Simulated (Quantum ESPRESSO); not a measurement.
# Mo₃Os: crystal structure

Mo₃Os, cubic, space group Pm3̄n (No. 223); a = 4.944 Å. Cell and atoms were relaxed with PBEsol in Quantum ESPRESSO.

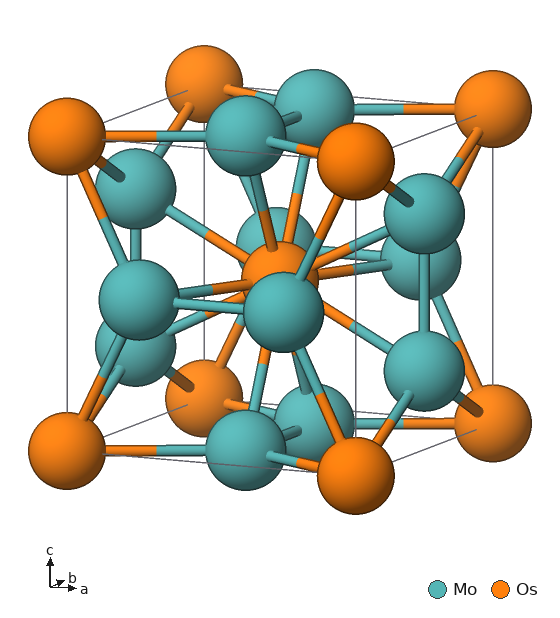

Thin lines mark the conventional cell.

Each Mo has two Mo neighbours, 2.47 Å away, in a straight line. Around each Os lie twelve Mo, at the corners of a distorted icosahedron, 2.76 Å away.

With 2 formula units in a cell of 120.8 Å³ the density is 13.14 g/cm³. The relaxed cell's volume is 1.5 % smaller than the measured one.

Measured cost: 7.2 min on 4 MPI ranks of Arm Neoverse V1, shared host (Quantum ESPRESSO's pw.x, cell relaxation, PBEsol, Mo3Os, 8 atoms, k-mesh 7×7×7, cutoff 1142.9 eV).

[This study's Quantum ESPRESSO runs used version 7.5.]
